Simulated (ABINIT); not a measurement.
**Band-structure run, with input and output: Nb2O5 (part 1 of 3)**

Nb2O5 (C2, 7 atoms in the cell), computed with Kohn-Sham DFT of a periodic cell, TB-mBJ, JTH PAW LDA v2.0, no spin polarisation (ABINIT 10.8.3).

The structure derives from a Materials Project entry.

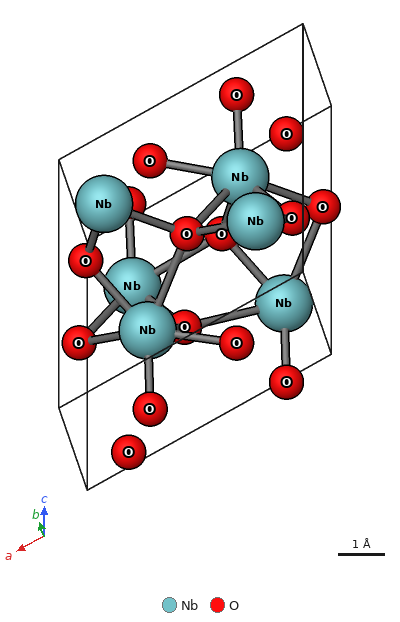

Fig. 1: The structure as given in the input (ball-and-stick view of the cell 2 times as large as that of the calculation, set on its symmetry axes, seen at an oblique angle). An atom can appear more than once, as a periodic image.

Input file
```
# Datasets: ground state, then fixed potential
ndtset 2

# Pseudopotentials
pp_dirpath "./"
pseudos "Nb.LDA_PW-JTH.xml, O.LDA_PW-JTH.xml"

# Structure
acell 3*1.0 Angstrom
rprim
     3.0911020000    -2.6263060000     0.0000000000
     3.0911020000     2.6263060000     0.0000000000
    -2.8001590000     0.0000000000     5.1307430000
ntypat 2
znucl 41 8
natom 7
typat 1 1 2 2 2 2 2
xred
     0.1503020000     0.2290920000     0.2950590000
     0.7709080000     0.8496980000     0.7049410000
     0.3626840000     0.7910660000     0.3537340000
     0.7621140000     0.8840800000     0.0360490000
     0.1159200000     0.2378860000     0.9639510000
     0.2089340000     0.6373160000     0.6462660000
     0.7171400000     0.2828600000     0.5000000000
chkprim 0
chksymtnons 0
tolsym 1.0e-6

# Plane-wave basis
ecut 28.0
pawecutdg 50.0

# Exchange and correlation
ixc -208012
usekden 1
pawxcdev 0

# Bands and occupations
occopt 3
tsmear 0.05 eV

# SCF cycle
nstep 100
diemix 0.3
optforces 0
optstress 0

# Output
iomode 3
prtwf 0
prteig 0
prtebands 0
enunit 1
prtden1 1
prtkden1 1

# Dataset 1
kptopt1 1
ngkpt1 4 4 3
nshiftk1 1
shiftk1 0.0 0.0 0.0
nband1 34
tolvrs1 1.0e-7

# Dataset 2: bands along X-G-Y
iscf2 -2
getden2 1
getkden2 1
nband2 40
nbdbuf2 4
tolwfr2 1.0e-11
kptopt2 -2
ndivsm2 5
prteig2 1
prtvol2 -3
kptbounds2
     0.0000000000    -0.5000000000     0.5000000000
     0.0000000000     0.0000000000     0.0000000000
    -0.5000000000     0.0000000000     0.0000000000
```

Launch command:
```bash
mpirun --bind-to none -np 4 abinit run.abi > log 2>&1
```

Output
```
.Version 10.8.3 of ABINIT
 DATASET    1 : space group C2 (#  5); Bravais mC (1-face-center monocl.)
================================================================================
 Values of the parameters that define the memory need for DATASET  1.
     intxc =       0    ionmov =       0      iscf =       7    lmnmax =      18
     lnmax =       6     mgfft =      54  mpssoang =       3    mqgrid =    3087
     natom =       7  nloc_mem =       2    nspden =       1   nspinor =       1
    nsppol =       1      nsym =       2    n1xccc =       1    ntypat =       2
    occopt =       3   xclevel =       2
       mpw =        3997          nfft =       86400          nkpt =          17
Pmy_natom=         2
 PAW method is used; the additional fine FFT grid is defined by:
   mgfftf=        72    nfftf =    180000
================================================================================
================================================================================

 DATASET    2 : space group C2 (#  5); Bravais mC (1-face-center monocl.)
================================================================================
 Values of the parameters that define the memory need for DATASET  2.
     intxc =       0    ionmov =       0      iscf =      -2    lmnmax =      18
     lnmax =       6     mgfft =      54  mpssoang =       3    mqgrid =    3087
     natom =       7  nloc_mem =       2    nspden =       1   nspinor =       1
    nsppol =       1      nsym =       2    n1xccc =       1    ntypat =       2
    occopt =       3   xclevel =       2
       mpw =        3994          nfft =       86400          nkpt =          11
Pmy_natom=         2
 PAW method is used; the additional fine FFT grid is defined by:
   mgfftf=        72    nfftf =    180000
================================================================================
================================================================================

--------------------------------------------------------------------------------
------------- Echo of variables that govern the present computation ------------
--------------------------------------------------------------------------------
 -outvars: echo values of preprocessed input variables --------
            acell      1.8897261259E+00  1.8897261259E+00  1.8897261259E+00 Bohr
              amu      9.29063800E+01  1.59994000E+01
          chkprim           0
      chksymtnons           0
           diemix      3.00000000E-01
             ecut      2.80000000E+01 Hartree
           enunit           1
           getden1          0
           getden2          1
          getkden1          0
          getkden2          1
             iscf1          7
             iscf2         -2
              ixc     -208012
           jdtset        1    2
           kptopt1          1
           kptopt2         -2
         kptrlatt        4    0    0      0    4    0      0    0    3
          kptrlen1     3.06600896E+01
          kptrlen2     3.00000000E+01
            natom           7
            nband1         34
            nband2         40
           nbdbuf1          0
           nbdbuf2          4
           ndtset           2
           ndivsm1          0
           ndivsm2          5
            ngfft          40      40      54
          ngfftdg          50      50      72
             nkpt1         17
             nkpt2         11
            nstep         100
             nsym           2
           ntypat           2
           occopt           3
        optforces           0
        optstress           0
        pawecutdg      5.00000000E+01 Hartree
         pawxcdev           0
        prtebands           0
           prteig1          0
           prteig2          1
          prtkden           1
           prtvol1          0
           prtvol2         -3
            prtwf           0
            rprim      3.0911020000E+00 -2.6263060000E+00  0.0000000000E+00
                       3.0911020000E+00  2.6263060000E+00  0.0000000000E+00
                      -2.8001590000E+00  0.0000000000E+00  5.1307430000E+00
           shiftk1     0.00000000E+00  0.00000000E+00  0.00000000E+00
           shiftk2     5.00000000E-01  5.00000000E-01  5.00000000E-01
          spgroup           5
           tolsym      1.00000000E-06
           tolvrs1     1.00000000E-07
           tolvrs2     0.00000000E+00
           tolwfr1     0.00000000E+00
           tolwfr2     1.00000000E-11
           tsmear      1.83746611E-03 Hartree
            typat      1  1  2  2  2  2  2
          usekden           1
           useylm           1
           xangst      3.4653343781E-01  2.0692664974E-01  1.5138718988E+00
                       3.0355115622E+00  2.0692664974E-01  3.6168711012E+00
                       2.5758474888E+00  1.1250622169E+00  1.8149182444E+00
                       4.9876106340E+00  3.2032003760E-01  1.8495815441E-01
                      -1.6055656340E+00  3.2032003760E-01  4.9457848456E+00
                       8.0619751121E-01  1.1250622169E+00  3.3158247556E+00
                       1.6910225000E+00 -1.1405521697E+00  2.5653715000E+00
            xcart      6.5485329092E-01  3.9103469616E-01  2.8608032785E+00
                       5.7362855046E+00  3.9103469616E-01  6.8348958139E+00
                       4.8676462959E+00  2.1260594645E+00  3.4296984228E+00
                       9.4252181209E+00  6.0531714370E-01  3.4952025658E-01
                      -3.0340793254E+00  6.0531714370E-01  9.3461788358E+00
                       1.5234924996E+00  2.1260594645E+00  6.2660006697E+00
                       3.1955693977E+00 -2.1553312330E+00  4.8478495462E+00
             xred      1.5030200000E-01  2.2909200000E-01  2.9505900000E-01
                       7.7090800000E-01  8.4969800000E-01  7.0494100000E-01
                       3.6268400000E-01  7.9106600000E-01  3.5373400000E-01
                       7.6211400000E-01  8.8408000000E-01  3.6049000000E-02
                       1.1592000000E-01  2.3788600000E-01  9.6395100000E-01
                       2.0893400000E-01  6.3731600000E-01  6.4626600000E-01
                       7.1714000000E-01  2.8286000000E-01  5.0000000000E-01
            znucl       41.00000    8.00000

================================================================================

 chkinp: Checking input parameters for consistency, jdtset=   1.

 chkinp: Checking input parameters for consistency, jdtset=   2.

================================================================================
== DATASET  1 ==================================================================

--- !DatasetInfo
iteration_state: {dtset: 1, }
dimensions: {natom: 7, nkpt: 17, mband: 34, nsppol: 1, nspinor: 1, nspden: 1, mpw: 3997, }
cutoff_energies: {ecut:  28.0, pawecutdg:  50.0, }
electrons: {nelect:   5.60000000E+01, charge:   0.00000000E+00, occopt:   3.00000000E+00, tsmear:   1.83746611E-03, }
meta: {optdriver: 0, ionmov: 0, optcell: 0, iscf: 7, paral_kgb: 0, }
...

 Real(R)+Recip(G) space primitive vectors, cartesian coordinates (Bohr,Bohr^-1):
 R(1)=  5.8413362 -4.9629991  0.0000000  G(1)=  0.0855969 -0.1007455  0.0467154
 R(2)=  5.8413362  4.9629991  0.0000000  G(2)=  0.0855969  0.1007455  0.0467154
 R(3)= -5.2915336  0.0000000  9.6956991  G(3)=  0.0000000  0.0000000  0.1031385
 Unit cell volume ucvol=  5.6216722E+02 bohr^3
 Angles (23,13,12)=  1.11412510E+02  1.11412510E+02  8.07047340E+01 degrees

 Coarse grid specifications (used for wave-functions):

 getcut: wavevector=  0.0000  0.0000  0.0000  ngfft=  40  40  54
         ecut(hartree)=     28.000   => boxcut(ratio)=   2.05254

 Fine grid specifications (used for densities):

 getcut: wavevector=  0.0000  0.0000  0.0000  ngfft=  50  50  72
         ecut(hartree)=     50.000   => boxcut(ratio)=   2.04787

--- Pseudopotential description ------------------------------------------------
- pspini: atom type   1  psp file is ./Nb.LDA_PW-JTH.xml
 Pseudopotential format is: paw10
 basis_size (lnmax)=  6 (lmn_size= 18), orbitals=   0   0   1   1   2   2
 Spheres core radius: rc_sph= 2.22094190
 Shapefunction is BESSEL type: shapef(r,l)=aa(1,l)*jl(q(1,l)*r)+aa(2,l)*jl(q(2,l)*r)
 Radius for shape functions =  1.90969629
 Compensation charge density is not taken into account in XC energy/potential

- pspini: atom type   2  psp file is ./O.LDA_PW-JTH.xml
 Pseudopotential format is: paw10
 basis_size (lnmax)=  4 (lmn_size=  8), orbitals=   0   0   1   1
 Spheres core radius: rc_sph= 1.41465230
 Shapefunction is SIN type: shapef(r)=[sin(pi*r/rshp)/(pi*r/rshp)]**2
 Radius for shape functions =  1.20231231
 Compensation charge density is not taken into account in XC energy/potential

   3.00405325E+03                                ecore*ucvol(ha*bohr**3)
--------------------------------------------------------------------------------

================================================================================

--- !BeginCycle
iteration_state: {dtset: 1, }
solver: {iscf: 7, nstep: 100, nline: 4, wfoptalg: 10, }
tolerances: {tolvrs: 1.00E-07, }
...

     iter   Etot(hartree)      deltaE(h)  residm     vres2
 ETOT  1  -159.63156163698    -1.596E+02 1.080E+00 1.619E+04
 ETOT  2  -160.21815423922    -5.866E-01 2.161E-02 6.732E+03
 ETOT  3  -160.86376912029    -6.456E-01 2.408E-02 6.475E+03
 ETOT  4  -161.14341377967    -2.796E-01 9.321E-03 1.024E+03
 ETOT  5  -161.00853027228     1.349E-01 9.502E-03 4.181E+03
 ETOT  6  -161.34375426339    -3.352E-01 3.690E-03 6.683E+01
 ETOT  7  -161.46388800614    -1.201E-01 5.988E-03 3.108E+01
 ETOT  8  -161.52033838279    -5.645E-02 1.609E-03 3.526E+01
 ETOT  9  -161.52427816857    -3.940E-03 1.760E-03 5.930E+00
 ETOT 10  -161.53008289477    -5.805E-03 2.453E-04 6.302E+00
 ETOT 11  -161.52108078947     9.002E-03 4.741E-04 2.005E+00
 ETOT 12  -161.51689322725     4.188E-03 1.009E-04 2.266E-01
 ETOT 13  -161.51680479013     8.844E-05 2.825E-04 2.527E-01
 ETOT 14  -161.51670812342     9.667E-05 7.654E-05 2.999E-02
 ETOT 15  -161.51566457547     1.044E-03 2.527E-04 1.275E-02
 ETOT 16  -161.51611877588    -4.542E-04 6.074E-05 4.639E-03
 ETOT 17  -161.51633495819    -2.162E-04 2.041E-04 1.621E-03
 ETOT 18  -161.51634662442    -1.167E-05 4.789E-05 1.080E-03
 ETOT 19  -161.51625023183     9.639E-05 1.556E-04 4.011E-04
 ETOT 20  -161.51627668749    -2.646E-05 3.757E-05 2.008E-04
 ETOT 21  -161.51625524747     2.144E-05 1.116E-04 8.942E-05
 ETOT 22  -161.51626159020    -6.343E-06 2.942E-05 4.184E-05
 ETOT 23  -161.51626627904    -4.689E-06 7.687E-05 2.004E-05
 ETOT 24  -161.51626161271     4.666E-06 2.302E-05 9.875E-06
 ETOT 25  -161.51625768071     3.932E-06 5.143E-05 4.961E-06
 ETOT 26  -161.51625910130    -1.421E-06 1.800E-05 2.403E-06
 ETOT 27  -161.51626123947    -2.138E-06 3.373E-05 1.258E-06
 ETOT 28  -161.51626083196     4.075E-07 1.407E-05 6.232E-07
 ETOT 29  -161.51626176939    -9.374E-07 2.243E-05 3.311E-07
 ETOT 30  -161.51626085489     9.145E-07 1.099E-05 2.103E-07
 ETOT 31  -161.51626002635     8.285E-07 1.760E-05 1.013E-07
 ETOT 32  -161.51626061988    -5.935E-07 8.579E-06 3.889E-08

 At SCF step   32       vres2   =  3.89E-08 < tolvrs=  1.00E-07 =>converged.

Result for kinetic energy density :

--------------------------------------------------------------------------------
 Total kinetic energy density [Ha/Bohr^3]
)     Maximum=    2.4924E+00  at reduced coord.    0.7200    0.2800    0.5000
)     Minimum=    6.6632E-04  at reduced coord.    0.6000    0.4600    0.0694
   Integrated=    6.4779E+01
--------------------------------------------------------------------------------
```

Timing: the TB-mBJ band structure behind this (7 atoms in its input) took 3.7 min of wall time on 4 MPI ranks of Intel Xeon 6975P-C (Granite Rapids). The host was shared with other jobs, which can slow a run.
